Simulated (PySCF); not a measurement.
# CdGe (triplet): edits of the settings, part 3 of 3

PySCF 2.14.0; each run moves one setting of the base script, with the edits that it forces.

## (5) Second-order solver on

Edit 3 changes second-order solver: off → on.

File input.py:

```python
from pyscf import gto, dft
from pyscf.geomopt.geometric_solver import optimize

mol = gto.M(
    atom='Cd 0 0 0; Ge 0 0 2.56',
    basis='lanl2dz',
    ecp={'Cd': 'lanl2dz', 'Ge': 'lanl2dz'},
    charge=0,
    spin=2,
    symmetry=True,
    verbose=4,
)
mf = dft.UKS(mol, xc='b3lyp')
mf = mf.newton()
mf.kernel()
g = mf.nuc_grad_method()
g.grid_response = True
mol_eq = optimize(g.as_scanner(), maxsteps=30)
print('optimised geometry (angstrom)')
print(mol_eq.tostring('raw'))
print('orbital energies (hartree):', [e[max(0, n-3):n+3].round(4) for e, n in zip(mf.mo_energy, mol.nelec)])
```

Launch:

```console
OMP_NUM_THREADS=1 python input.py
```

Standard output:

```text
[lines on the frontier levels of each cycle are left out]
PySCF version 2.14.0

[INPUT] verbose = 4
[INPUT] num. atoms = 2
[INPUT] num. electrons = 16
[INPUT] charge = 0
[INPUT] spin (= nelec alpha-beta = 2S) = 2
[INPUT] symmetry True subgroup None
[INPUT] Mole.unit = angstrom
[INPUT] Symbol           X                Y                Z      unit          X                Y                Z       unit  Magmom
[INPUT]  1 Cd     0.000000000000   0.000000000000   0.000000000000 AA    0.000000000000   0.000000000000   0.000000000000 Bohr   0.0
[INPUT]  2 Ge     0.000000000000   0.000000000000   2.560000000000 AA    0.000000000000   0.000000000000   4.837698878887 Bohr   0.0

nuclear repulsion = 9.92207270475
point group symmetry = Coov
symmetry origin: [0.         0.         1.93507955]
symmetry axis x: [1. 0. 0.]
symmetry axis y: [0. 1. 0.]
symmetry axis z: [0. 0. 1.]
num. orbitals of irrep A1 = 10
num. orbitals of irrep E1x = 6
num. orbitals of irrep E1y = 6
num. orbitals of irrep E2x = 2
num. orbitals of irrep E2y = 2
number of shells = 10
number of NR pGTOs = 44
number of NR cGTOs = 26
basis = lanl2dz
ecp = {'Cd': 'lanl2dz', 'Ge': 'lanl2dz'}
Freeze 0 electrons in irreps []
    16 free electrons in irreps A1 E1x E1y E2x E2y

******** <class 'pyscf.soscf.newton_ah.SecondOrderSymAdaptedUKS'> ********
method = SecondOrderSymAdaptedUKS
initial guess = minao
damping factor = 0
level_shift factor = 0
DIIS = <class 'pyscf.scf.diis.CDIIS'>
diis_start_cycle = 1
diis_space = 8
diis_damp = 0
SCF conv_tol = 1e-09
SCF conv_tol_grad = None
SCF max_cycles = 50
direct_scf = True
direct_scf_tol = 1e-13
number electrons alpha = 9  beta = 7
XC library pyscf.dft.libxc version 7.0.0
    S. Lehtola, C. Steigemann, M. J.T. Oliveira, and M. A.L. Marques.,  SoftwareX 7, 1–5 (2018)
XC functionals = b3lyp
    P. J. Stephens, F. J. Devlin, C. F. Chabalowski, and M. J. Frisch.,  J. Phys. Chem. 98, 11623 (1994)
radial grids:
    Treutler-Ahlrichs [JCP 102, 346 (1995); DOI:10.1063/1.469408] (M4) radial grids

becke partition: Becke, JCP 88, 2547 (1988); DOI:10.1063/1.454033
pruning grids: <function nwchem_prune>
grids dens level: 3
symmetrized grids: True
atomic radii adjust function: <function treutler_atomic_radii_adjust>
small_rho_cutoff = 0
******** <class 'pyscf.dft.uks_symm.SymAdaptedUKS'> Newton solver flags ********
SCF tol = 1e-09
conv_tol_grad = None
max. SCF cycles = 50
direct_scf = True
direct_scf_tol = 1e-13
max_cycle_inner = 12
max_stepsize = 0.05
ah_start_tol = 1e+09
ah_level_shift = 0
ah_conv_tol = 1e-12
ah_lindep = 1e-14
ah_start_cycle = 1
ah_max_cycle = 40
ah_grad_trust_region = 2.5
kf_interval = 4
kf_trust_region = 5
canonicalization = True
Set conv_tol_grad to 3.16228e-05
tot grids = 43032

Initial guess E= -51.2327198113338  |g|= 1.02015
macro= 0  E= -51.7765723203231  delta_E= -0.543853  |g|= 0.0721548  4 KF 14 JK
macro= 1  E= -51.7779433205694  delta_E= -0.001371  |g|= 0.000392385  3 KF 12 JK
macro= 2  E= -51.7779433212548  delta_E= -6.85411e-10  |g|= 1.70312e-05  1 KF 3 JK
Canonicalize SCF orbitals
macro X = 3  E=-51.7779433212548  |g|= 1.70312e-05  total 9 KF 33 JK
converged SCF energy = -51.7779433212548  <S^2> = 2.0153486  2S+1 = 3.010215
Create scanner for <class 'pyscf.grad.uks.Gradients'>
Create scanner for <class 'pyscf.soscf.newton_ah.SecondOrderSymAdaptedUKS'>
input.py

Current date and time:

#|     Arguments passed to driver run_optimizer():      |#
logIni                    <dir>
maxiter                   30
----------------------------------------------------------
Custom engine selected.
Bonds will be generated from interatomic distances less than 1.20 times sum of covalent radii
6 internal coordinates being used (instead of 6 Cartesians)
Internal coordinate system (atoms numbered from 1):
Distance 1-2
Translation-X 1-2
Translation-Y 1-2
Translation-Z 1-2
Rotation-A 1-2
Rotation-B 1-2
Rotation-C 1-2
> ===== Optimization Info: ====
> Job type: Energy minimization
> Maximum number of optimization cycles: 30
> Initial / maximum trust radius (Angstrom): 0.100 / 0.300
> Convergence Criteria:
> Will converge when all 5 criteria are reached:
>  |Delta-E| < 1.00e-06
>  RMS-Grad  < 3.00e-04
>  Max-Grad  < 4.50e-04
>  RMS-Disp  < 1.20e-03
>  Max-Disp  < 1.80e-03
> === End Optimization Info ===

Geometry optimization cycle 1
Cartesian coordinates (Angstrom)
 Atom        New coordinates             dX        dY        dZ
  Cd   0.000000   0.000000   0.000000    0.000000  0.000000  0.000000
  Ge   0.000000   0.000000   2.560000    0.000000  0.000000  0.000000

WARN: Mole.unit (angstrom) is changed to Bohr

New geometry
   1 Cd     0.000000000000   0.000000000000   0.000000000000 AA    0.000000000000   0.000000000000   0.000000000000 Bohr
   2 Ge     0.000000000000   0.000000000000   2.560000000000 AA    0.000000000000   0.000000000000   4.837698878887 Bohr
Freeze 0 electrons in irreps []
    16 free electrons in irreps A1 E1x E1y E2x E2y

******** <class 'pyscf.scf.hf.SecondOrderSymAdaptedUKS_Scanner'> ********
method = SecondOrderSymAdaptedUKS_Scanner
initial guess = minao
damping factor = 0
level_shift factor = 0
DIIS = <class 'pyscf.scf.diis.CDIIS'>
diis_start_cycle = 1
diis_space = 8
diis_damp = 0
SCF conv_tol = 1e-09
SCF conv_tol_grad = None
SCF max_cycles = 50
direct_scf = True
direct_scf_tol = 1e-13
number electrons alpha = 9  beta = 7
XC library pyscf.dft.libxc version 7.0.0
    S. Lehtola, C. Steigemann, M. J.T. Oliveira, and M. A.L. Marques.,  SoftwareX 7, 1–5 (2018)
XC functionals = b3lyp
    P. J. Stephens, F. J. Devlin, C. F. Chabalowski, and M. J. Frisch.,  J. Phys. Chem. 98, 11623 (1994)
radial grids:
    Treutler-Ahlrichs [JCP 102, 346 (1995); DOI:10.1063/1.469408] (M4) radial grids

becke partition: Becke, JCP 88, 2547 (1988); DOI:10.1063/1.454033
pruning grids: <function nwchem_prune>
grids dens level: 3
symmetrized grids: True
atomic radii adjust function: <function treutler_atomic_radii_adjust>
small_rho_cutoff = 0
******** <class 'pyscf.dft.uks_symm.SymAdaptedUKS'> Newton solver flags ********
SCF tol = 1e-09
conv_tol_grad = None
max. SCF cycles = 50
direct_scf = True
direct_scf_tol = 1e-13
max_cycle_inner = 12
max_stepsize = 0.05
ah_start_tol = 1e+09
ah_level_shift = 0
ah_conv_tol = 1e-12
ah_lindep = 1e-14
ah_start_cycle = 1
ah_max_cycle = 40
ah_grad_trust_region = 2.5
kf_interval = 4
kf_trust_region = 5
canonicalization = True
Set conv_tol_grad to 3.16228e-05
tot grids = 43032
Initial guess E= -51.7779433213365  |g|= 1.24081e-05
macro= 0  E= -51.7779433216329  delta_E= -2.96396e-10  |g|= 1.24081e-05  1 KF 3 JK
Canonicalize SCF orbitals
macro X = 1  E=-51.7779433216329  |g|= 1.24081e-05  total 2 KF 5 JK
converged SCF energy = -51.7779433216329  <S^2> = 2.015358  2S+1 = 3.0102213

[... 231 lines left out ...]
macro= 1  E= -51.7827665638416  delta_E= -3.83693e-13  |g|= 5.84353e-06  1 KF 2 JK
Canonicalize SCF orbitals
macro X = 2  E=-51.7827665638416  |g|= 5.84353e-06  total 4 KF 13 JK
converged SCF energy = -51.7827665638416  <S^2> = 2.0134586  2S+1 = 3.008959

******** <class 'pyscf.grad.rhf.Gradients_Scanner'> for <class 'pyscf.scf.hf.SecondOrderSymAdaptedUKS_Scanner'> ********
unit = Eh/Bohr
grid_response = True
--------------- SecondOrderSymAdaptedUKS_Scanner gradients ---------------
         x                y                z
0 Cd     0.0000000000     0.0000000000     0.0006095462
1 Ge     0.0000000000     0.0000000000    -0.0006095462
----------------------------------------------
cycle 4: E = -51.7827665638  dE = -0.000131481  norm(grad) = 0.000862029
Step    3 : Displace = 2.112e-02/2.112e-02 (rms/max) Trust = 2.000e-01 (+) Grad = 6.095e-04/6.095e-04 (rms/max) E (change) = -51.7827665638 (-1.315e-04) Quality = 1.198
Hessian Eigenvalues: 2.68224e-02 5.00000e-02 5.00000e-02 ... 5.00000e-02 5.00000e-02 5.00000e-02

Geometry optimization cycle 5
Cartesian coordinates (Angstrom)
 Atom        New coordinates             dX        dY        dZ
  Cd   0.000000  -0.000000  -0.137888    0.000000 -0.000000 -0.006013
  Ge   0.000000  -0.000000   2.697888    0.000000 -0.000000  0.006013
New geometry
   1 Cd     0.000000000000   0.000000000000  -0.137887878965 AA    0.000000000000   0.000000000000  -0.260570327141 Bohr
   2 Ge     0.000000000000   0.000000000000   2.697887878965 AA    0.000000000000   0.000000000000   5.098269206028 Bohr
Freeze 0 electrons in irreps []
    16 free electrons in irreps A1 E1x E1y E2x E2y

******** <class 'pyscf.scf.hf.SecondOrderSymAdaptedUKS_Scanner'> ********
method = SecondOrderSymAdaptedUKS_Scanner
initial guess = minao
damping factor = 0
level_shift factor = 0
DIIS = <class 'pyscf.scf.diis.CDIIS'>
diis_start_cycle = 1
diis_space = 8
diis_damp = 0
SCF conv_tol = 1e-09
SCF conv_tol_grad = None
SCF max_cycles = 50
direct_scf = True
direct_scf_tol = 1e-13
number electrons alpha = 9  beta = 7
XC library pyscf.dft.libxc version 7.0.0
    S. Lehtola, C. Steigemann, M. J.T. Oliveira, and M. A.L. Marques.,  SoftwareX 7, 1–5 (2018)
XC functionals = b3lyp
    P. J. Stephens, F. J. Devlin, C. F. Chabalowski, and M. J. Frisch.,  J. Phys. Chem. 98, 11623 (1994)
radial grids:
    Treutler-Ahlrichs [JCP 102, 346 (1995); DOI:10.1063/1.469408] (M4) radial grids

becke partition: Becke, JCP 88, 2547 (1988); DOI:10.1063/1.454033
pruning grids: <function nwchem_prune>
grids dens level: 3
symmetrized grids: True
atomic radii adjust function: <function treutler_atomic_radii_adjust>
small_rho_cutoff = 0
******** <class 'pyscf.dft.uks_symm.SymAdaptedUKS'> Newton solver flags ********
SCF tol = 1e-09
conv_tol_grad = None
max. SCF cycles = 50
direct_scf = True
direct_scf_tol = 1e-13
max_cycle_inner = 12
max_stepsize = 0.05
ah_start_tol = 1e+09
ah_level_shift = 0
ah_conv_tol = 1e-12
ah_lindep = 1e-14
ah_start_cycle = 1
ah_max_cycle = 40
ah_grad_trust_region = 2.5
kf_interval = 4
kf_trust_region = 5
canonicalization = True
Set conv_tol_grad to 3.16228e-05
tot grids = 43032
Initial guess E= -51.7827733477775  |g|= 0.000767893
macro= 0  E= -51.7827742139568  delta_E= -8.66179e-07  |g|= 6.66191e-05  2 KF 7 JK
macro= 1  E= -51.7827742139569  delta_E= -1.13687e-13  |g|= 6.12875e-06  1 KF 2 JK
Canonicalize SCF orbitals
macro X = 2  E=-51.7827742139569  |g|= 6.12875e-06  total 4 KF 12 JK
converged SCF energy = -51.7827742139569  <S^2> = 2.0133261  2S+1 = 3.008871

WARN: Orbital degeneracy broken

******** <class 'pyscf.grad.rhf.Gradients_Scanner'> for <class 'pyscf.scf.hf.SecondOrderSymAdaptedUKS_Scanner'> ********
unit = Eh/Bohr
grid_response = True
--------------- SecondOrderSymAdaptedUKS_Scanner gradients ---------------
         x                y                z
0 Cd     0.0000000000     0.0000000000     0.0000696519
1 Ge     0.0000000000     0.0000000000    -0.0000696519
----------------------------------------------
cycle 5: E = -51.782774214  dE = -7.65012e-06  norm(grad) = 9.85026e-05
Step    4 : Displace = 6.013e-03/6.013e-03 (rms/max) Trust = 2.828e-01 (+) Grad = 6.965e-05/6.965e-05 (rms/max) E (change) = -51.7827742140 (-7.650e-06) Quality = 1.105
Hessian Eigenvalues: 2.37575e-02 5.00000e-02 5.00000e-02 ... 5.00000e-02 5.00000e-02 5.00000e-02

Geometry optimization cycle 6
Cartesian coordinates (Angstrom)
 Atom        New coordinates             dX        dY        dZ
  Cd   0.000000  -0.000000  -0.138664    0.000000 -0.000000 -0.000776
  Ge   0.000000  -0.000000   2.698664    0.000000 -0.000000  0.000776
New geometry
   1 Cd     0.000000000000   0.000000000000  -0.138663596665 AA    0.000000000000   0.000000000000  -0.262036221144 Bohr
   2 Ge     0.000000000000   0.000000000000   2.698663596665 AA    0.000000000000   0.000000000000   5.099735100031 Bohr
Freeze 0 electrons in irreps []
    16 free electrons in irreps A1 E1x E1y E2x E2y

******** <class 'pyscf.scf.hf.SecondOrderSymAdaptedUKS_Scanner'> ********
method = SecondOrderSymAdaptedUKS_Scanner
initial guess = minao
damping factor = 0
level_shift factor = 0
DIIS = <class 'pyscf.scf.diis.CDIIS'>
diis_start_cycle = 1
diis_space = 8
diis_damp = 0
SCF conv_tol = 1e-09
SCF conv_tol_grad = None
SCF max_cycles = 50
direct_scf = True
direct_scf_tol = 1e-13
number electrons alpha = 9  beta = 7
XC library pyscf.dft.libxc version 7.0.0
    S. Lehtola, C. Steigemann, M. J.T. Oliveira, and M. A.L. Marques.,  SoftwareX 7, 1–5 (2018)
XC functionals = b3lyp
    P. J. Stephens, F. J. Devlin, C. F. Chabalowski, and M. J. Frisch.,  J. Phys. Chem. 98, 11623 (1994)
radial grids:
    Treutler-Ahlrichs [JCP 102, 346 (1995); DOI:10.1063/1.469408] (M4) radial grids

becke partition: Becke, JCP 88, 2547 (1988); DOI:10.1063/1.454033
pruning grids: <function nwchem_prune>
grids dens level: 3
symmetrized grids: True
atomic radii adjust function: <function treutler_atomic_radii_adjust>
small_rho_cutoff = 0
******** <class 'pyscf.dft.uks_symm.SymAdaptedUKS'> Newton solver flags ********
SCF tol = 1e-09
conv_tol_grad = None
max. SCF cycles = 50
direct_scf = True
direct_scf_tol = 1e-13
max_cycle_inner = 12
max_stepsize = 0.05
ah_start_tol = 1e+09
ah_level_shift = 0
ah_conv_tol = 1e-12
ah_lindep = 1e-14
ah_start_cycle = 1
ah_max_cycle = 40
ah_grad_trust_region = 2.5
kf_interval = 4
kf_trust_region = 5
canonicalization = True
Set conv_tol_grad to 3.16228e-05
tot grids = 43032
Initial guess E= -51.7827743019572  |g|= 9.84991e-05
macro= 0  E= -51.7827743161024  delta_E= -1.41452e-08  |g|= 9.84991e-05  1 KF 4 JK
macro= 1  E= -51.7827743161024  delta_E= 2.84217e-14  |g|= 8.30723e-06  1 KF 2 JK
Canonicalize SCF orbitals
macro X = 2  E=-51.7827743161024  |g|= 8.30723e-06  total 3 KF 9 JK
converged SCF energy = -51.7827743161024  <S^2> = 2.0133057  2S+1 = 3.0088574

WARN: Orbital degeneracy broken

******** <class 'pyscf.grad.rhf.Gradients_Scanner'> for <class 'pyscf.scf.hf.SecondOrderSymAdaptedUKS_Scanner'> ********
unit = Eh/Bohr
grid_response = True
--------------- SecondOrderSymAdaptedUKS_Scanner gradients ---------------
         x                y                z
0 Cd     0.0000000000     0.0000000000     0.0000010853
1 Ge     0.0000000000     0.0000000000    -0.0000010853
----------------------------------------------
cycle 6: E = -51.7827743161  dE = -1.02146e-07  norm(grad) = 1.53478e-06
Step    5 : Displace = 7.757e-04/7.757e-04 (rms/max) Trust = 3.000e-01 (+) Grad = 1.085e-06/1.085e-06 (rms/max) E (change) = -51.7827743161 (-1.021e-07) Quality = 1.000
Hessian Eigenvalues: 2.37575e-02 5.00000e-02 5.00000e-02 ... 5.00000e-02 5.00000e-02 5.00000e-02
Converged! =D

    #| If this code has benefited your research, please support us by citing: |#
    #| Wang, L.-P.; Song, C.C. (2016) "Geometry optimization made simple with |#
    #| translation and rotation coordinates", J. Chem, Phys. 144, 214108.     |#
    #|                                     |#
optimised geometry (angstrom)
Cd          0.00000000        0.00000000       -0.13866360
Ge          0.00000000        0.00000000        2.69866360
orbital energies (hartree): [array([-0.2559, -0.1809, -0.1809, -0.1091, -0.027 , -0.027 ]), array([-0.6508, -0.4078, -0.2421, -0.0962, -0.0881, -0.0881])]
```

Wall time 21 s (1 thread of Intel Xeon Platinum 8488C, shared host).

Result: at the starting geometry E(SCF) = -51.777943 Eh (no change), 3 macro-iterations, ⟨S²⟩ = 2.015, optimised bond 2.837 Å in 6 steps; the optimisation lowers the energy by 0.131 eV.

Relaxation path:

| step | energy from step 1 (hartree) |
| --- | --- |
| 1 | 0.000000 |
| 2 | -0.003960 |
| 3 | -0.004692 |
| 4 | -0.004823 |
| 5 | -0.004831 |
| 6 | -0.004831 |

The bond:

```
   bond  before (Å)  after (Å)  change (Å)
Cd1–Ge2       2.560      2.837      +0.277
```

## (6) All runs together

This closing draws on all 3 parts.

```
                   run  E(SCF) (hartree)  from base (eV)   cycles  gap, α spin (eV)            after the SCF
                  base        -51.777943               0       10              1.95  bond 2.837 Å, -0.131 eV
                  pbe0        -51.685526  not comparable       11              2.34  bond 2.765 Å, -0.086 eV
   charge -1 (quartet)        -51.812952         -0.9526       10              2.71  bond 3.074 Å, -0.334 eV
second-order solver on        -51.777943          0.0000  3 macro              1.95  bond 2.837 Å, -0.131 eV
```

SCF columns refer to the geometry typed in the script.

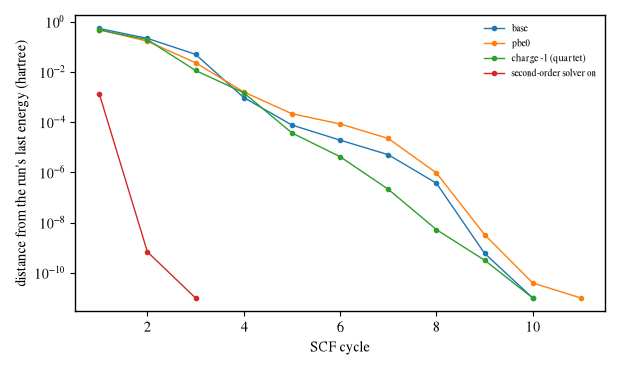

Convergence of the SCF energy, run by run.

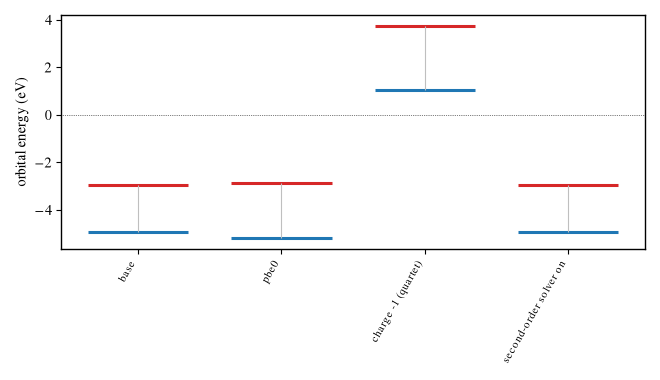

Highest filled (blue) and lowest empty (red) level of each run. Open-shell runs show the α spin alone.

What this shows: The SCF energy stays the same, to the digits that matter, with second-order solver on. At the SCF level, adding an electron (to the quartet) releases 0.95 eV at fixed geometry. The α-spin gap between the frontier levels is 2.0 eV with b3lyp (20 % exact exchange) and 2.3 eV with pbe0 (25 %). Total energies of different functionals can't be compared with each other; differences within one functional can.
